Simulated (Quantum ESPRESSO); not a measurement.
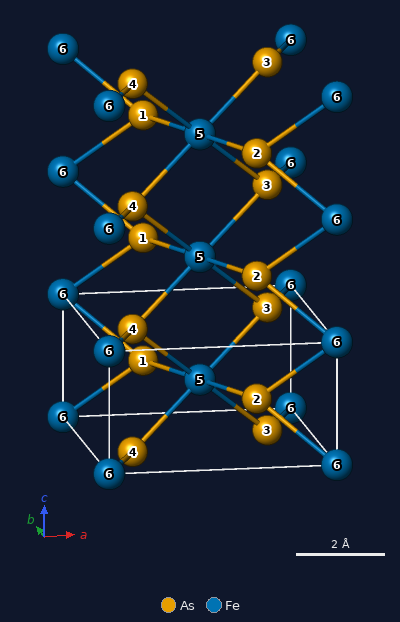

*The structure as given in the input (ball-and-stick view of the cell of the calculation, repeated 1 × 1 × 3, seen slightly off an axis; atoms are numbered from 1 in the order of the input). An atom can appear more than once, as a periodic image.*

# Single-point calculation, with input and output: FeAs₂ (part 1 of 4)

- system: FeAs₂ (Pnnm, 6 atoms in the cell)
- method: Kohn-Sham DFT of a periodic cell, PBEsol, GBRV 1.5 PBEsol, spin-polarised (Quantum ESPRESSO 7.5)

The structure derives from an entry of the Crystallography Open Database.

### Log
```
This program is part of the open-source Quantum ESPRESSO suite
     for quantum simulation of materials; please cite
         "P. Giannozzi et al., J. Phys.:Condens. Matter 21 395502 (2009);
         "P. Giannozzi et al., J. Phys.:Condens. Matter 29 465901 (2017);
         "P. Giannozzi et al., J. Chem. Phys. 152 154105 (2020);
          URL
     in publications or presentations arising from this work. More details at

     Message from routine setup:
     using ibrav=0 with symmetry is DISCOURAGED, use correct ibrav instead

     K-points division:     npool     =       2
     Subspace diagonalization in iterative solution of the eigenvalue problem:
     a serial algorithm will be used

     G-vector sticks info
     --------------------
     sticks:   dense  smooth     PW     G-vecs:    dense   smooth      PW
     Sum        4039    2003    589                98735    34907    5495

     Using Slab Decomposition

     bravais-lattice index     =            0
     lattice parameter (alat)  =       8.0000  a.u.
     unit-cell volume          =     617.1875 (a.u.)^3
     number of atoms/cell      =            6
     number of atomic types    =            2
     number of electrons       =        52.00
     number of Kohn-Sham states=           39
     kinetic-energy cutoff     =      56.0000  Ry
     charge density cutoff     =     448.0000  Ry
     scf convergence threshold =      1.2E-09
     mixing beta               =       0.3000
     number of iterations used =            8  plain     mixing
     Exchange-correlation= SLA  PW   PSX  PSC
                           (   1   4  10   8   0   0   0)

     celldm(1)=   8.000000  celldm(2)=   0.000000  celldm(3)=   0.000000
     celldm(4)=   0.000000  celldm(5)=   0.000000  celldm(6)=   0.000000

     crystal axes: (cart. coord. in units of alat)
               a(1) = (   1.252227   0.000000   0.000000 )
               a(2) = (   0.000000   1.413940   0.000000 )
               a(3) = (   0.000000   0.000000   0.680821 )

     reciprocal axes: (cart. coord. in units 2 pi/alat)
               b(1) = (  0.798577  0.000000  0.000000 )
               b(2) = (  0.000000  0.707243  0.000000 )
               b(3) = (  0.000000  0.000000  1.468815 )

     PseudoPot. # 1 for As read from file:
     as_pbesol_v1.uspp.F.UPF
     Pseudo is Ultrasoft + core correction, Zval =  5.0
     Generated by new atomic code, or converted to UPF format
     Using radial grid of  875 points,  6 beta functions with:
                l(1) =   0
                l(2) =   0
                l(3) =   1
                l(4) =   1
                l(5) =   2
                l(6) =   2
     Q(r) pseudized with  8 coefficients,  rinner =    1.300   1.300   1.300
                                                       1.300   1.300

     PseudoPot. # 2 for Fe read from file:
     fe_pbesol_v1.5.uspp.F.UPF
     Pseudo is Ultrasoft + core correction, Zval = 16.0
     Generated by new atomic code, or converted to UPF format
     Using radial grid of  861 points,  6 beta functions with:
                l(1) =   0
                l(2) =   0
                l(3) =   1
                l(4) =   1
                l(5) =   2
                l(6) =   2
     Q(r) pseudized with  8 coefficients,  rinner =    1.000   1.000   1.000
                                                       1.000   1.000

     atomic species   valence    mass     pseudopotential
     As                5.00    74.92160     As( 1.00)
     Fe               16.00    55.84500     Fe( 1.00)

     Starting magnetic structure
     atomic species   magnetization
     As              0.000
     Fe              0.188

      8 Sym. Ops., with inversion, found ( 4 have fractional translation)

   Cartesian axes

     site n.     atom                  positions (alat units)
         1        As     tau(   1) = (   0.4053459   1.2193821   0.3404105  )
         2        As     tau(   2) = (   0.8468811   0.1945582   0.3404105  )
         3        As     tau(   3) = (   1.0314594   0.9015284   0.0000000  )
         4        As     tau(   4) = (   0.2207676   0.5124120   0.0000000  )
         5        Fe     tau(   5) = (   0.6261135   0.7069702   0.3404105  )
         6        Fe     tau(   6) = (   0.0000000   0.0000000   0.0000000  )

     number of k points=    45  Fermi-Dirac smearing, width (Ry)=  0.0037
                       cart. coord. in units 2pi/alat
        k(    1) = (   0.0000000   0.0000000   0.0000000), wk =   0.0044444
        k(    2) = (   0.0000000   0.0000000   0.1632016), wk =   0.0088889
        k(    3) = (   0.0000000   0.0000000   0.3264033), wk =   0.0088889
        k(    4) = (   0.0000000   0.0000000   0.4896049), wk =   0.0088889
        k(    5) = (   0.0000000   0.0000000   0.6528065), wk =   0.0088889
        k(    6) = (   0.0000000   0.1414487   0.0000000), wk =   0.0088889
        k(    7) = (   0.0000000   0.1414487   0.1632016), wk =   0.0177778
        k(    8) = (   0.0000000   0.1414487   0.3264033), wk =   0.0177778
        k(    9) = (   0.0000000   0.1414487   0.4896049), wk =   0.0177778
        k(   10) = (   0.0000000   0.1414487   0.6528065), wk =   0.0177778
        k(   11) = (   0.0000000   0.2828974   0.0000000), wk =   0.0088889
        k(   12) = (   0.0000000   0.2828974   0.1632016), wk =   0.0177778
        k(   13) = (   0.0000000   0.2828974   0.3264033), wk =   0.0177778
        k(   14) = (   0.0000000   0.2828974   0.4896049), wk =   0.0177778
        k(   15) = (   0.0000000   0.2828974   0.6528065), wk =   0.0177778
        k(   16) = (   0.1597154   0.0000000   0.0000000), wk =   0.0088889
        k(   17) = (   0.1597154   0.0000000   0.1632016), wk =   0.0177778
        k(   18) = (   0.1597154   0.0000000   0.3264033), wk =   0.0177778
        k(   19) = (   0.1597154   0.0000000   0.4896049), wk =   0.0177778
        k(   20) = (   0.1597154   0.0000000   0.6528065), wk =   0.0177778
        k(   21) = (   0.1597154   0.1414487   0.0000000), wk =   0.0177778
        k(   22) = (   0.1597154   0.1414487   0.1632016), wk =   0.0355556
        k(   23) = (   0.1597154   0.1414487   0.3264033), wk =   0.0355556
        k(   24) = (   0.1597154   0.1414487   0.4896049), wk =   0.0355556
        k(   25) = (   0.1597154   0.1414487   0.6528065), wk =   0.0355556
        k(   26) = (   0.1597154   0.2828974   0.0000000), wk =   0.0177778
        k(   27) = (   0.1597154   0.2828974   0.1632016), wk =   0.0355556
        k(   28) = (   0.1597154   0.2828974   0.3264033), wk =   0.0355556
        k(   29) = (   0.1597154   0.2828974   0.4896049), wk =   0.0355556
        k(   30) = (   0.1597154   0.2828974   0.6528065), wk =   0.0355556
        k(   31) = (   0.3194309   0.0000000   0.0000000), wk =   0.0088889
        k(   32) = (   0.3194309   0.0000000   0.1632016), wk =   0.0177778
        k(   33) = (   0.3194309   0.0000000   0.3264033), wk =   0.0177778
        k(   34) = (   0.3194309   0.0000000   0.4896049), wk =   0.0177778
        k(   35) = (   0.3194309   0.0000000   0.6528065), wk =   0.0177778
        k(   36) = (   0.3194309   0.1414487   0.0000000), wk =   0.0177778
        k(   37) = (   0.3194309   0.1414487   0.1632016), wk =   0.0355556
        k(   38) = (   0.3194309   0.1414487   0.3264033), wk =   0.0355556
        k(   39) = (   0.3194309   0.1414487   0.4896049), wk =   0.0355556
        k(   40) = (   0.3194309   0.1414487   0.6528065), wk =   0.0355556
        k(   41) = (   0.3194309   0.2828974   0.0000000), wk =   0.0177778
        k(   42) = (   0.3194309   0.2828974   0.1632016), wk =   0.0355556
        k(   43) = (   0.3194309   0.2828974   0.3264033), wk =   0.0355556
        k(   44) = (   0.3194309   0.2828974   0.4896049), wk =   0.0355556
        k(   45) = (   0.3194309   0.2828974   0.6528065), wk =   0.0355556

     Dense  grid:    98735 G-vectors     FFT dimensions: (  72,  80,  40)

     Smooth grid:    34907 G-vectors     FFT dimensions: (  48,  54,  30)

     Check: negative core charge=   -0.000006
     Generating pointlists ...
     new r_m :   0.2302 (alat units)  1.8412 (a.u.) for type    1
     new r_m :   0.2302 (alat units)  1.8412 (a.u.) for type    2

     Initial potential from superposition of free atoms

     starting charge      49.9991, renormalised to      52.0000
     Starting wfcs are   42 randomized atomic wfcs

     Self-consistent Calculation

     iteration #  1     ecut=    56.00 Ry     beta= 0.30
     Davidson diagonalization with overlap
     ethr =  1.00E-02,  avg # of iterations =  5.6

     total energy              =    -660.31415650 Ry
     estimated scf accuracy    <       0.77610470 Ry

     total magnetization       =     2.45 Bohr mag/cell
     absolute magnetization    =     4.05 Bohr mag/cell

     iteration #  2     ecut=    56.00 Ry     beta= 0.30
     Davidson diagonalization with overlap
     ethr =  1.49E-03,  avg # of iterations =  2.0

     total energy              =    -660.30027903 Ry
     estimated scf accuracy    <       1.14890117 Ry

     total magnetization       =     1.72 Bohr mag/cell
     absolute magnetization    =     3.11 Bohr mag/cell

     iteration #  3     ecut=    56.00 Ry     beta= 0.30
     Davidson diagonalization with overlap
     ethr =  1.49E-03,  avg # of iterations =  1.0

     total energy              =    -660.39846793 Ry
     estimated scf accuracy    <       0.19092590 Ry

     total magnetization       =     2.21 Bohr mag/cell
     absolute magnetization    =     3.73 Bohr mag/cell

     iteration #  4     ecut=    56.00 Ry     beta= 0.30
     Davidson diagonalization with overlap
     ethr =  3.67E-04,  avg # of iterations =  2.6

     total energy              =    -660.43387000 Ry
     estimated scf accuracy    <       0.03011605 Ry

     total magnetization       =     1.80 Bohr mag/cell
     absolute magnetization    =     3.21 Bohr mag/cell

     iteration #  5     ecut=    56.00 Ry     beta= 0.30
     Davidson diagonalization with overlap
     ethr =  5.79E-05,  avg # of iterations =  5.2

     total energy              =    -660.44040297 Ry
     estimated scf accuracy    <       0.01778330 Ry

     total magnetization       =     1.56 Bohr mag/cell
     absolute magnetization    =     2.75 Bohr mag/cell

     iteration #  6     ecut=    56.00 Ry     beta= 0.30
     Davidson diagonalization with overlap
     ethr =  3.42E-05,  avg # of iterations =  2.8

     total energy              =    -660.44478852 Ry
     estimated scf accuracy    <       0.02490450 Ry

     total magnetization       =     1.02 Bohr mag/cell
     absolute magnetization    =     2.06 Bohr mag/cell

     iteration #  7     ecut=    56.00 Ry     beta= 0.30
     Davidson diagonalization with overlap
     ethr =  3.42E-05,  avg # of iterations =  1.1

     total energy              =    -660.43642822 Ry
     estimated scf accuracy    <       0.04424473 Ry

     total magnetization       =     1.39 Bohr mag/cell
     absolute magnetization    =     2.56 Bohr mag/cell

     iteration #  8     ecut=    56.00 Ry     beta= 0.30
     Davidson diagonalization with overlap
     ethr =  3.42E-05,  avg # of iterations =  1.9

     total energy              =    -660.46141495 Ry
     estimated scf accuracy    <       0.01614597 Ry

     total magnetization       =     0.20 Bohr mag/cell
     absolute magnetization    =     0.90 Bohr mag/cell

     iteration #  9     ecut=    56.00 Ry     beta= 0.30
     Davidson diagonalization with overlap
     ethr =  3.10E-05,  avg # of iterations =  1.0

     total energy              =    -660.46172837 Ry
     estimated scf accuracy    <       0.01446050 Ry

     total magnetization       =     0.09 Bohr mag/cell
     absolute magnetization    =     0.65 Bohr mag/cell

     iteration # 10     ecut=    56.00 Ry     beta= 0.30
     Davidson diagonalization with overlap
     ethr =  2.78E-05,  avg # of iterations =  1.5

     total energy              =    -660.46395723 Ry
     estimated scf accuracy    <       0.00214943 Ry

     total magnetization       =     0.04 Bohr mag/cell
     absolute magnetization    =     0.42 Bohr mag/cell

     iteration # 11     ecut=    56.00 Ry     beta= 0.30
     Davidson diagonalization with overlap
     ethr =  4.13E-06,  avg # of iterations =  3.0

     total energy              =    -660.46459425 Ry
     estimated scf accuracy    <       0.00065764 Ry

     total magnetization       =     0.01 Bohr mag/cell
     absolute magnetization    =     0.14 Bohr mag/cell

     iteration # 12     ecut=    56.00 Ry     beta= 0.30
     Davidson diagonalization with overlap
     ethr =  1.26E-06,  avg # of iterations =  3.1

     total energy              =    -660.46487064 Ry
     estimated scf accuracy    <       0.00019537 Ry

     total magnetization       =    -0.00 Bohr mag/cell
     absolute magnetization    =     0.03 Bohr mag/cell

     iteration # 13     ecut=    56.00 Ry     beta= 0.30
     Davidson diagonalization with overlap
     ethr =  3.76E-07,  avg # of iterations =  2.0

     total energy              =    -660.46497668 Ry
     estimated scf accuracy    <       0.00003711 Ry

     total magnetization       =     0.00 Bohr mag/cell
     absolute magnetization    =     0.06 Bohr mag/cell

     iteration # 14     ecut=    56.00 Ry     beta= 0.30
     Davidson diagonalization with overlap
     ethr =  7.14E-08,  avg # of iterations =  2.0

     total energy              =    -660.46501111 Ry
     estimated scf accuracy    <       0.00000936 Ry

     total magnetization       =    -0.00 Bohr mag/cell
     absolute magnetization    =     0.00 Bohr mag/cell

     iteration # 15     ecut=    56.00 Ry     beta= 0.30
     Davidson diagonalization with overlap
     ethr =  1.80E-08,  avg # of iterations =  2.0

     total energy              =    -660.46502008 Ry
     estimated scf accuracy    <       0.00000734 Ry

     total magnetization       =     0.00 Bohr mag/cell
     absolute magnetization    =     0.02 Bohr mag/cell

     iteration # 16     ecut=    56.00 Ry     beta= 0.30
     Davidson diagonalization with overlap
     ethr =  1.41E-08,  avg # of iterations =  1.6

     total energy              =    -660.46502002 Ry
     estimated scf accuracy    <       0.00000063 Ry

     total magnetization       =     0.00 Bohr mag/cell
     absolute magnetization    =     0.01 Bohr mag/cell

     iteration # 17     ecut=    56.00 Ry     beta= 0.30
     Davidson diagonalization with overlap
     ethr =  1.21E-09,  avg # of iterations =  5.0

     total energy              =    -660.46502225 Ry
     estimated scf accuracy    <       0.00000138 Ry

     total magnetization       =    -0.00 Bohr mag/cell
     absolute magnetization    =     0.01 Bohr mag/cell

     iteration # 18     ecut=    56.00 Ry     beta= 0.30
     Davidson diagonalization with overlap
     ethr =  1.21E-09,  avg # of iterations =  2.1

     total energy              =    -660.46502277 Ry
     estimated scf accuracy    <          5.1E-09 Ry

     total magnetization       =    -0.00 Bohr mag/cell
     absolute magnetization    =     0.00 Bohr mag/cell

     iteration # 19     ecut=    56.00 Ry     beta= 0.30
     Davidson diagonalization with overlap
     ethr =  9.71E-12,  avg # of iterations =  5.6

     Magnetic moment per site  (integrated on atomic sphere of radius R)
     atom   1 (R=0.230)  charge=  2.4610  magn=  0.0000
     atom   2 (R=0.230)  charge=  2.4610  magn=  0.0000
     atom   3 (R=0.230)  charge=  2.4610  magn=  0.0000
     atom   4 (R=0.230)  charge=  2.4610  magn=  0.0000
     atom   5 (R=0.230)  charge= 14.2860  magn= -0.0000
     atom   6 (R=0.230)  charge= 14.2860  magn= -0.0000

     End of self-consistent calculation

 ------ SPIN UP ------------

          k = 0.0000 0.0000 0.0000 (  4381 PWs)   bands (ev):

   -74.6896 -74.6896 -41.0627 -41.0623 -41.0092 -41.0084 -40.6728 -40.6715
    -2.9696  -0.4317   0.5561   1.0363   5.1591   6.1000   7.3519   7.8603
     8.1867   8.7281   9.7954  10.1836  10.3368  10.3559  10.8391  11.2066
    11.2326  11.3189  13.0353  13.9180  15.6358  16.1861  16.1918  16.3604
    17.7361  17.8671  18.1822  19.8627  20.4021  22.4650  23.0747

          k = 0.0000 0.0000 0.1632 (  4351 PWs)   bands (ev):
```

Run time: the PBEsol single point behind this (6 atoms in its input) took 6 min of wall time on 2 MPI ranks of Intel Xeon Platinum 8259CL (Skylake/Cascade Lake). The host was shared with other jobs, which can slow a run.
